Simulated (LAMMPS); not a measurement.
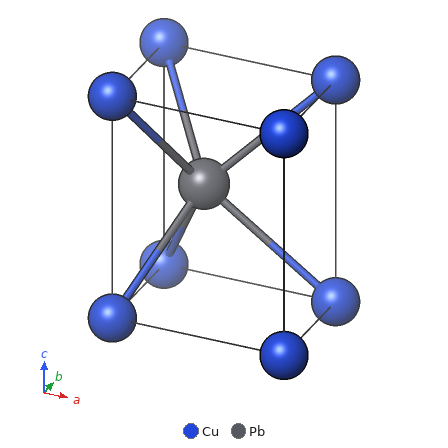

System: CuPb, space group P-6m2 (No. 187) (cell built by us, not taken from a database). The picture shows the conventional cell.

Input file:
```
units metal
atom_style atomic
boundary p p p
atom_modify map array
read_data data.CuPb
replicate 3 3 3
pair_style meam
pair_coeff * * library.meam Cu Pb NULL Cu Pb
neighbor 2.0 bin
neigh_modify every 1 delay 0 check yes one 10000 page 200000
group cell id 1:2
thermo_style custom step temp pe ke etotal press pxx pyy pzz pyz pxz pxy lx ly lz xy xz yz fmax
thermo_modify norm no format float %.10g
thermo 1
dump d cell custom 1 dump.txt id type xsu ysu zsu fx fy fz
dump_modify d sort id format float %.9g
run 0
undump d
thermo 0
thermo_style custom step pe press vol pxx pyy pzz pyz pxz pxy fmax
thermo_modify norm no format float %.10g
change_box all x scale 0.979586108716 y scale 0.979586108716 z scale 0.979586108716 xy final $(xy*0.979586108716) xz final $(xz*0.979586108716) yz final $(yz*0.979586108716) remap units box
run 0
print "eos $(vol/atoms:%.8f) $(pe/atoms:%.9f) $(press:%.4f)"
change_box all x scale 1.007042485551 y scale 1.007042485551 z scale 1.007042485551 xy final $(xy*1.007042485551) xz final $(xz*1.007042485551) yz final $(yz*1.007042485551) remap units box
run 0
print "eos $(vol/atoms:%.8f) $(pe/atoms:%.9f) $(press:%.4f)"
change_box all x scale 1.006896769663 y scale 1.006896769663 z scale 1.006896769663 xy final $(xy*1.006896769663) xz final $(xz*1.006896769663) yz final $(yz*1.006896769663) remap units box
run 0
print "eos $(vol/atoms:%.8f) $(pe/atoms:%.9f) $(press:%.4f)"
change_box all x scale 1.006756961724 y scale 1.006756961724 z scale 1.006756961724 xy final $(xy*1.006756961724) xz final $(xz*1.006756961724) yz final $(yz*1.006756961724) remap units box
run 0
print "eos $(vol/atoms:%.8f) $(pe/atoms:%.9f) $(press:%.4f)"
change_box all x scale 1.006622709560 y scale 1.006622709560 z scale 1.006622709560 xy final $(xy*1.006622709560) xz final $(xz*1.006622709560) yz final $(yz*1.006622709560) remap units box
run 0
print "eos $(vol/atoms:%.8f) $(pe/atoms:%.9f) $(press:%.4f)"
change_box all x scale 1.006493688448 y scale 1.006493688448 z scale 1.006493688448 xy final $(xy*1.006493688448) xz final $(xz*1.006493688448) yz final $(yz*1.006493688448) remap units box
run 0
print "eos $(vol/atoms:%.8f) $(pe/atoms:%.9f) $(press:%.4f)"
change_box all x scale 1.006369598483 y scale 1.006369598483 z scale 1.006369598483 xy final $(xy*1.006369598483) xz final $(xz*1.006369598483) yz final $(yz*1.006369598483) remap units box
run 0
print "eos $(vol/atoms:%.8f) $(pe/atoms:%.9f) $(press:%.4f)"
```

Command:
```bash
lmp -in in.lammps -log none -nocite
```

Computed with LAMMPS 22 Jul 2025 update 4: interatomic potential or force field; energies at scaled volumes of the given cell, shape and fractions fixed unless a setting frees them, counted from the fit's minimum, third-order Birch-Murnaghan fit. All runs: no spin-orbit coupling.

```
   setting         value
    method          MEAM
potentials  library.meam
```

What does the calculation give for the energy and pressure against volume? The volume takes the values 17.24, 17.61, 17.98, 18.34, 18.71, 19.08, 19.44 Å³/atom.

A third-order Birch–Murnaghan fit gives V0 = 18.20 Å³/atom, B0 = 75.9 GPa and B′ = 4.2. The energy is 13.19 meV/atom at volume 17.24 Å³/atom and 17.85 meV/atom at 19.44 Å³/atom; the lowest computed point is at volume 18.34 Å³/atom (0.25 meV/atom), in a single well. The pressure falls from 4.61 GPa at volume 17.24 Å³/atom to −4.35 GPa at 19.44 Å³/atom, and changes sign near 18.21 Å³/atom.

```csv
volume (Å³/atom),energy (meV/atom),pressure (GPa)
17.24,13.19,4.61
17.61,4.86,2.70
17.98,0.68,0.98
18.34,0.25,-0.57
18.71,3.19,-1.97
19.08,9.16,-3.22
19.44,17.85,-4.35
```

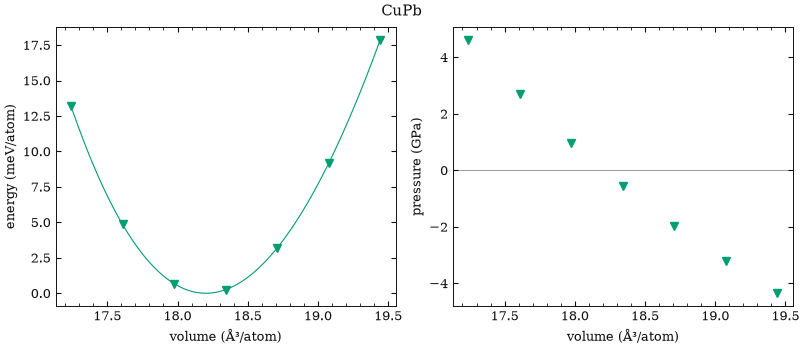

Keep in mind: cross terms by mixing rule; shape and atomic fractions are frozen while scaling, which makes layered, chain and framework solids too stiff.

The LAMMPS run behind this took 0.09 s of wall time on one thread of Arm Neoverse V1. The host was shared with other jobs.
